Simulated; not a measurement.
# Decaying states in the gap of KHO, part 2 of 2

Aim: the decay constants that govern tunnelling through KHO.

PBE DFT, plane waves, PAW files (the session's first sound run).

So far, gap on the k-mesh (eV): step 2 (the bulk crystal and its band edges) 4.00.

### Step 5. A check of the settings

This step: PBE DFT, plane waves, PAW files; complex bands by layer matching along the plane's normal; changed: hamiltonian.xc = "rpbe", scf.occupations.method = "gaussian", scf.occupations.width = 0.05, scf.mixing.algorithm = "msr1", scf.mixing.beta = 0.2.

This run repeats an earlier one, its twin (the complex run, plane (100)), with five settings changed (scf.occupations.method, hamiltonian.xc, scf.occupations.width, scf.mixing.algorithm, scf.mixing.beta; files written aside). It is meant to test how the run responds to these settings. Where the input is shown as a difference, that is against the step before, not the twin.

Input file input.yaml:

```yaml
crystal:
  lattice:
    - [3.9774636, 0.0, 0.0]
    - [0.0, 5.5072501922, 0.0]
    - [0.0, 1.3353919723, 3.6740369937]
  atoms:
    - { symbol: K, position: [0.75829552, 0.72196224, 0.14280099] }
    - { symbol: K, position: [0.25829552, 0.27803776, 0.85719901] }
    - { symbol: H, position: [0.90161473, 0.06375973, 0.46660881] }
    - { symbol: H, position: [0.40161473, 0.93624027, 0.53339119] }
    - { symbol: O, position: [0.73951175, 0.20565889, 0.38612037] }
    - { symbol: O, position: [0.23951175, 0.79434111, 0.61387963] }
kpoints:
  mp_grid: { grid: [6, 5, 6] }
scf:
  occupations: { method: gaussian, width: 0.05 }
  mixing: { algorithm: msr1, beta: 0.2 }
hamiltonian:
  xc: rpbe
output:
  eigenvalues: true
  transmission:
    leads: [[0, 0]]
    kpoints: [[0.0, 0.0], [0.0, -0.5], [0.5, 0.0]]
    e_range: [-1.0, 5.0]
    de: 0.1
```

Launch:

```
> dft run input.yaml --threads 2 --pin off --max-ram 4096MiB --backend cpu --events-out ev --progress --plain --runs-dir out
```

Numbers of over 12 decimals in the logs are rounded to 6 here.

The log of the run:

```text
[...]
Crystal: 6 atoms, lattice volume = 80.479 Å³
Basis set: ecut = 420 eV, 1605 PW (Γ)
Bands: 22, of which v1, the nominal top of the filled ones, is band 16 counted from 1 (15 counted from 0)
Symmetry: 2 space group operations
[...]
k-points: 64 of 180 (time reversal used)
[...]
SCF iter   1: F=—  HF=-4257.225856 eV  |F-HF|=—  |Δ(HF+E_count)|=         —  Δρ=4.75e-3  dr2=1.68e-2  ethr=1.77e-3  ⟨swp⟩=7.0  Hψ=8091  notcnv=0  defer=2
[...]
SCF iter   6: F=-4257.220065 eV  HF=-4257.220065 eV  |F-HF|=6.21e-8  |Δ(HF+E_count)|=   8.26e-7  Δρ=9.07e-6  dr2=3.00e-8  ethr=3.13e-10  ⟨swp⟩=7.5  Hψ=5574  notcnv=0
SCF 1 converged in 6 iterations: F = -4257.220065 eV  dr2 = 3.00e-8
[...]
transmission: 5 of 15 steps passed
transmission: 10 of 15 steps passed
transmission: 15 of 15 steps passed
SCF converged after 6 iterations
Free energy (F): -4257.220065 eV
[...]
Internal energy: -4257.220065 eV  (E = F + TS)
E sigma→0 (E₀):  -4257.220065 eV
Fermi energy:    5.885331 eV
[...]
--- Band table (eV; the first three rows and the last of 64) ---
  k-point 0: bands = [... 12 lower, 3.2507, 3.3098, 3.4734, 3.7279, 8.0223, 10.0371, 11.3817, 11.5158, ... 2 higher]
  k-point 1: bands = [... 12 lower, 3.0106, 3.2781, 3.4232, 3.5523, 8.6247, 10.4489, 11.6252, 11.6705, ... 2 higher]
  k-point 2: bands = [... 12 lower, 2.6342, 3.1658, 3.2781, 3.3178, 9.9491, 11.1299, 11.8086, 12.0469, ... 2 higher]
  k-point 63: bands = [... 12 lower, 3.1488, 3.1488, 3.2991, 3.2991, 10.7739, 10.7739, 11.8255, 11.8255, ... 2 higher]
--- Transmission ---
  basis      : 195 plane waves across, 5 finite elements along
  points     : 3, as listed
[...]
crystal 0  : K2O2H2, at the sites [0, 0], period 3.6740 Å: whole cells are its period
[...]
channels       : 0.000000e0 a spin
[...]
slowest decay  : 0.4174 /Å at (0.0000, 0.0000)
```

It took 42 s on 2 threads of Intel Xeon 6975P-C (Granite Rapids), shared host; peak memory 0.61 GiB; 80 s of CPU time.

Numbers from this step:

- free energy: -4257.2201 eV
- Fermi energy: 5.885 eV
- gap on the k-mesh: 4.274 eV
- level to which the leads are filled: 0 eV from the Fermi level
- decay constant at the filling level, zone centre: 0.4174 Å⁻¹
- decay constant at the filling level, slowest listed point: 0.4174 Å⁻¹

K parallel (0, 0); values up to 1.5 1/Å, a degenerate pair printed once or twice; energies at which all values exceed this have no row. The Im kz of the slowest decaying states by energy, zero at the Fermi level:

| energy (eV) | decay 1 (Å⁻¹) | decay 2 (Å⁻¹) | decay 3 (Å⁻¹) | decay 4 (Å⁻¹) |
| --- | --- | --- | --- | --- |
| -1.00 | 0.431 | 0.520 | 0.812 | 0.943 |
| 0.00 | 0.417 | 0.589 | 0.836 | 0.918 |
| 1.00 | 0.339 | 0.587 | 0.803 | 0.849 |
| 2.00 | 0.128 | 0.532 | 0.751 | 0.827 |
| 3.00 | 0.418 | 0.668 | 0.730 | 0.828 |
| 4.00 | 0.163 | 0.548 | 0.576 | 0.600 |
| 5.00 | 0.335 | 0.394 | 0.455 | 0.549 |

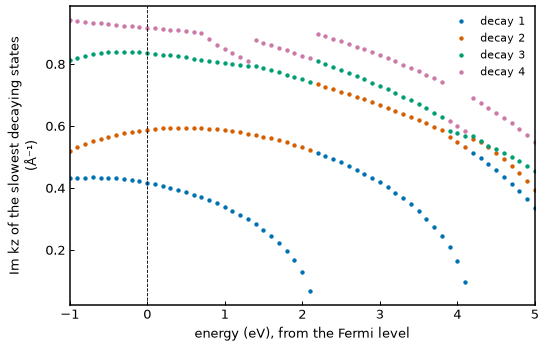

Im kz of the slowest decaying states, plotted against energy.

K parallel (0, 0). Table of Re kz of states that move upwards by energy, zero at the Fermi level:

| energy (eV) | channel 1 (Å⁻¹) | channel 2 (Å⁻¹) |
| --- | --- | --- |
| 2.0000 | - | - |
| 2.2000 | 0.0886 | - |
| 2.5000 | 0.217 | - |
| 2.7000 | 0.275 | - |
| 3.0000 | 0.348 | - |
| 3.2000 | 0.393 | - |
| 3.5000 | 0.456 | - |
| 3.7000 | 0.497 | - |
| 4.0000 | 0.557 | - |
| 4.2000 | 0.0938 | 0.598 |
| 4.5000 | 0.260 | 0.663 |
| 4.7000 | 0.336 | 0.709 |
| 5.0000 | 0.445 | 0.794 |

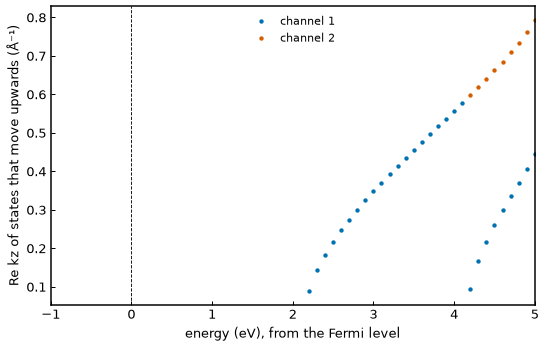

Re kz of states that move upwards, plotted against energy.

K parallel (0, -0.5); values up to 1.5 1/Å, a degenerate pair printed once or twice; energies at which all values exceed this have no row. Im kz of the slowest decaying states against energy, zero at the Fermi level:

| energy (eV) | decay 1 (Å⁻¹) | decay 2 (Å⁻¹) | decay 3 (Å⁻¹) | decay 4 (Å⁻¹) |
| --- | --- | --- | --- | --- |
| -1.000 | 0.504 | 0.545 | 0.906 | 0.926 |
| -0.500 | 0.553 | 0.582 | 0.892 | 0.939 |
| 0.000 | 0.594 | 0.837 | 0.966 | 0.971 |
| 0.500 | 0.607 | 0.781 | 0.951 | 0.979 |
| 1.000 | 0.611 | 0.720 | 0.930 | 0.940 |
| 1.500 | 0.603 | 0.657 | 0.884 | 0.907 |
| 2.000 | 0.573 | 0.604 | 0.826 | 0.883 |
| 2.500 | 0.523 | 0.545 | 0.769 | 0.856 |
| 3.000 | 0.450 | 0.465 | 0.714 | 0.829 |
| 3.500 | 0.340 | 0.347 | 0.658 | 0.799 |
| 4.000 | 0.0898 | 0.0955 | 0.598 | 0.769 |
| 4.500 | 0.525 | 0.694 | 0.781 | 0.793 |
| 5.000 | 0.429 | 0.581 | 0.737 | 0.781 |

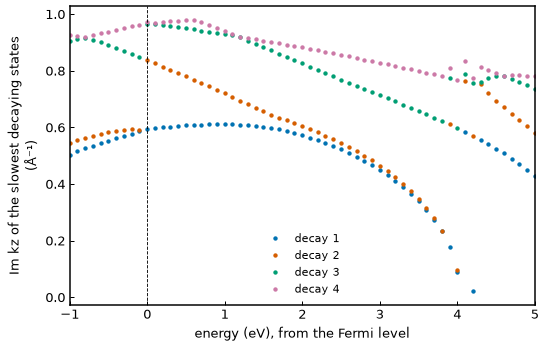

Im kz of the slowest decaying states, plotted against energy.

K parallel (0.5, 0); values up to 1.5 1/Å, a degenerate pair printed once or twice; energies at which all values exceed this have no row. The Im kz of the slowest decaying states by energy, zero at the Fermi level:

| energy (eV) | decay 1 (Å⁻¹) | decay 2 (Å⁻¹) | decay 3 (Å⁻¹) | decay 4 (Å⁻¹) |
| --- | --- | --- | --- | --- |
| -1.000 | 0.886 | 0.922 | 0.922 | 1.12 |
| -0.500 | 0.912 | 0.917 | 1.15 | 1.40 |
| 0.000 | 0.893 | 0.918 | 1.18 | 1.34 |
| 0.500 | 0.867 | 0.900 | 1.20 | 1.27 |
| 1.000 | 0.834 | 0.871 | 1.21 | 1.22 |
| 1.500 | 0.795 | 0.834 | 1.17 | 1.21 |
| 2.000 | 0.749 | 0.788 | 1.13 | 1.20 |
| 2.500 | 0.695 | 0.733 | 1.09 | 1.18 |
| 3.000 | 0.633 | 0.667 | 1.05 | 1.14 |
| 3.500 | 0.559 | 0.581 | 1.01 | 1.08 |
| 4.000 | 0.458 | 0.465 | 0.964 | 1.02 |
| 4.500 | 0.188 | 0.333 | 0.913 | 0.945 |
| 5.000 | 0.00919 | 0.0092 | 0.840 | 0.840 |

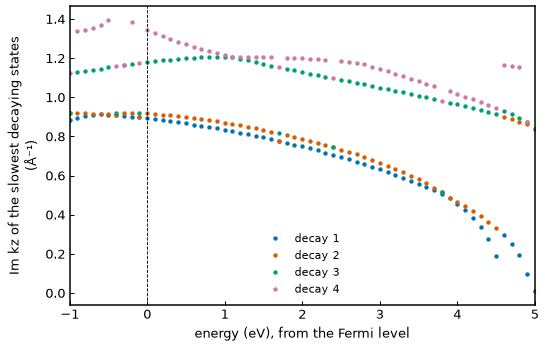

Im kz of the slowest decaying states against energy.

The least decay constant is 0.417 Å⁻¹ against 0.398 Å⁻¹ in the twin: a change of +5 %.

### Step 6. Outcome

```
band gap                                         : 4.00 eV
least decay constant at mid-gap, normal to (100) : 0.398 Å⁻¹
least decay constant on a mesh, normal to (100)  : 0.398 Å⁻¹
```

With PBE, the slowest decay at the wavevectors tried is κ = 0.398 Å⁻¹, normal to (100). Through such a film the transmission near mid-gap falls as exp(−2κd), a factor of ten every 2.9 Å. A free electron under a barrier of half the gap would need a mass of 0.30 mₑ to decay at this rate. A semilocal functional narrows gaps, so real decay constants are likely larger.

[Logs are printed without paths, hosts, clocks, repeated set-up lines and the standing remarks that a program may print on its own settings, such as how far it seeks lower states.]

[Hosts, paths, dates, database ids (printed as entryN), source tags and the programs' standing remarks are cut or masked in the printed files.]
